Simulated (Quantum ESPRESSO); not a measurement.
# RbCl (Fm-3m): the LO frequency by hand

How high does the longitudinal optical mode of RbCl (Fm-3m) lie, given the transverse one, the Born charge and ε∞?

Method: DFT LDA, scalar-relativistic, plane waves, PseudoDojo norm-conserving pseudopotentials, in Quantum ESPRESSO 7.5.

The database entry behind the starting cell differs from later determinations by our own check (about 0.5 % short), so it need not match the best structure at ambient conditions.

## (1) The relaxed structure

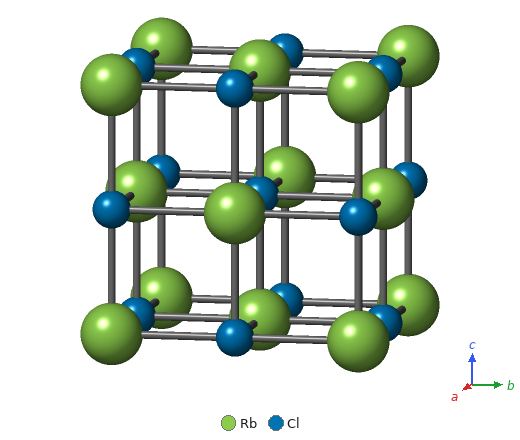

The starting structure, seen slightly off an axis (rubidium green, chlorine blue). This picture shows the conventional cell, with its axes. Some periodic images of atoms are drawn too.

This is the cell after its relaxation at this level of theory, not the database cell from which that began.

## (2) What the response run gave

A linear-response run on the relaxed cell, with the response to an electric field; only its zone-centre results are used. Cutoff 56 Ry, k mesh 6×6×6.

The log of the run:

```text
[banners, grids, parts of the stress and lines that vanish by symmetry left out]
Program PHONON v.7.5
     Reading xml data from directory:

[...]
Exchange-correlation= PW
                           (   1   4   0   0   0   0   0)
[...]
kinetic-energy cut-off    =      56.0000  Ry
     charge density cut-off    =     224.0000  Ry
     convergence threshold     =      1.0E-18
[...]
Exchange-correlation= PW
                           (   1   4   0   0   0   0   0)
[...]
q = (   0.0000000   0.0000000   0.0000000 )
     49 Sym.Ops. (with q -> -q+G )
     G cutoff =  412.0832  (  24933 G-vectors)     FFT grid: ( 45, 45, 45)
     number of k points=    16
[...]
Mode symmetry, O_h (m-3m)  point group:
[...]
Dielectric constant
[...]
End of electric fields calculation
          Dielectric constant in cartesian axis
          (       2.521145125       0.000000000      -0.000000000 )
          (      -0.000000000       2.521145125      -0.000000000 )
          (      -0.000000000      -0.000000000       2.521145125 )
          Effective charges (d Force / dE) in cartesian axis without acoustic sum rule applied (asr)
           atom    1  Rb    Mean Z*:        1.15819
      Ex  (        1.15819        0.00000        0.00000 )
      Ey  (        0.00000        1.15819        0.00000 )
      Ez  (        0.00000        0.00000        1.15819 )
           atom    2  Cl    Mean Z*:       -1.15874
      Ex  (       -1.15874       -0.00000       -0.00000 )
      Ey  (       -0.00000       -1.15874       -0.00000 )
      Ez  (       -0.00000       -0.00000       -1.15874 )
          Effective charges Sum: Mean:       -0.00054
[...]
Effective charges (d Force / dE) in cartesian axis with asr applied:
           atom    1  Rb    Mean Z*:        1.15846
[...]
atom    2  Cl    Mean Z*:       -1.15846
[...]
Representation #   1 modes #   1   2   3
[...]
End of self-consistent calculation
     Convergence has been achieved
     Representation #   2 modes #   4   5   6
[...]
End of self-consistent calculation
     Convergence has been achieved
[...]
Dielectric constant in cartesian axis
          (       2.521145125       0.000000000      -0.000000000 )
          (      -0.000000000       2.521145125      -0.000000000 )
          (      -0.000000000      -0.000000000       2.521145125 )
          Effective charges (d Force / dE) in cartesian axis without acoustic sum rule applied (asr)
           atom    1  Rb    Mean Z*:        1.15819
      Ex  (        1.15819        0.00000        0.00000 )
      Ey  (        0.00000        1.15819        0.00000 )
      Ez  (        0.00000        0.00000        1.15819 )
           atom    2  Cl    Mean Z*:       -1.15874
      Ex  (       -1.15874       -0.00000       -0.00000 )
      Ey  (       -0.00000       -1.15874       -0.00000 )
      Ez  (       -0.00000       -0.00000       -1.15874 )
          Effective charges Sum: Mean:       -0.00054
[...]
Effective charges (d Force / dE) in cartesian axis with asr applied:
           atom    1  Rb    Mean Z*:        1.15846
[...]
atom    2  Cl    Mean Z*:       -1.15846
[...]
q = (    0.000000000   0.000000000   0.000000000 )
[...]
freq (    1) =      -0.014241 [THz] =      -0.475018 [cm-1]
     freq (    2) =      -0.014241 [THz] =      -0.475018 [cm-1]
     freq (    3) =      -0.014241 [THz] =      -0.475018 [cm-1]
     freq (    4) =       3.955052 [THz] =     131.926332 [cm-1]
     freq (    5) =       3.955052 [THz] =     131.926332 [cm-1]
     freq (    6) =       3.955052 [THz] =     131.926332 [cm-1]
[...]
Mode symmetry, O_h (m-3m)  point group:
     freq (   1-   3) =         -0.5  [cm-1]   --> T_1u G_15  G_4- I
     freq (   4-   6) =        131.9  [cm-1]   --> T_1u G_15  G_4- I

   JOB DONE.
```

| quantity | value |
| --- | --- |
| cell volume Ω (Å³) | 64.853 |
| mass of Rb (u) | 85.468 |
| mass of Cl (u) | 35.450 |
| Born charge of Rb, raw (e) | 1.158 |
| Born charge of Cl, raw (e) | -1.159 |
| ε∞ | 2.521 |
| ω(TO) after the sum rule (cm⁻¹) | 131.9 |

## (3) The calculation

The charges must sum to zero over the cell; taking off their mean, 0.000 e, leaves Z* = 1.158 e on Rb. In the polar mode Rb moves against Cl, so the reduced mass is μ = 85.47 × 35.45 / 120.92 = 25.057 u.

A longitudinal wave builds up a field that adds to the restoring force: ω(LO)² = ω(TO)² + 4π Z*² / (μ Ω ε∞), in Hartree atomic units. With μ = 45676 electron masses and Ω = 437.65 bohr³ the second term is 3.3462e-07 Ha², or 16118 cm⁻² (1 Ha = 219474.6 cm⁻¹).

So ω(LO) = √(17406 + 16118) = 183.1 cm⁻¹, and by the Lyddane-Sachs-Teller relation ε₀ = ε∞ (ω(LO)/ω(TO))² = 4.86.

## (4) Check against the program

The analysis program adds the same non-analytic term to the full matrix, here for q along (1 0 0).

The log of the run:

```text
[banner, memory and clock lines left out]
Program DYNMAT v.7.5

     Reading Dynamical Matrix from file g.dyn
     ...Force constants read
     ...epsilon and Z* read

     Polarizability (A^3 units)
     multiply by 0.663549 for Clausius-Mossotti correction
         7.850443   -0.000000   -0.000000
         0.000000    7.850443   -0.000000
        -0.000000   -0.000000    7.850443

     IR activities are in (D/A)^2/amu units

# mode   [cm-1]    [THz]      IR
    1     -0.00   -0.0000    0.0000
    2     -0.00   -0.0000    0.0000
    3      0.00    0.0000    0.0000
    4    131.93    3.9551    1.2357
    5    131.93    3.9551    1.2357
    6    183.09    5.4890    1.2357
```

ε₀ comes from the program's run without a direction of q.

| quantity | by hand | program |
| --- | --- | --- |
| ω(LO) (cm⁻¹) | 183.1 | 183.1 |
| ε₀ | 4.86 | 4.86 |

## (5) Outcome

```yaml
to_mode: 131.9 cm⁻¹
lo_mode: 183.1 cm⁻¹
static_dielectric_constant: 4.856
```

**Reading.** The LO mode of RbCl (Fm-3m) lies at 183 cm⁻¹, 51 cm⁻¹ above the TO mode; the formula meets the program within 0.1 cm⁻¹, as it must for a cubic crystal with one polar mode. ω(LO)² − ω(TO)² goes with Z*²/ε∞: an error of 5 % in ε∞ would move the LO mode by 2.1 cm⁻¹, and semilocal functionals tend to overestimate ε∞. These are harmonic values at zero temperature, at the volume of this functional, for the structure held cubic; stability elsewhere in the zone is no part of this calculation.

Wall times in the study that this comes from, which may hold more runs than are used here (LDA, RbCl, 2 atoms, k-mesh 6×6×6, cutoff 56 Ry), on shared hosts:

| program | run | hardware | runs | wall time |
| --- | --- | --- | --- | --- |
| Quantum ESPRESSO's pw.x | SCF | 4 MPI ranks of Arm Neoverse V1 | 1 | 4.4 s |
| Quantum ESPRESSO's ph.x | phonons by linear response | 4 MPI ranks of Arm Neoverse V1 | 1 | 69 s |
| Quantum ESPRESSO's dynmat.x | zone-centre modes, IR and Raman | 1 thread of Arm Neoverse V1 | 2 | 0.45 s each |

Each time is that of one step. Some steps read the files of earlier runs, which need not all be listed here.

[Host names and launcher messages were left out of these logs when they were recorded.]

[Logs are printed without paths, hosts, clocks, repeated set-up lines and the standing remarks that a program may print on its own settings, such as how far it seeks lower states.]

[Hosts, paths, dates, database ids (printed as entryN), source tags and the programs' standing remarks are cut or masked in the printed files.]
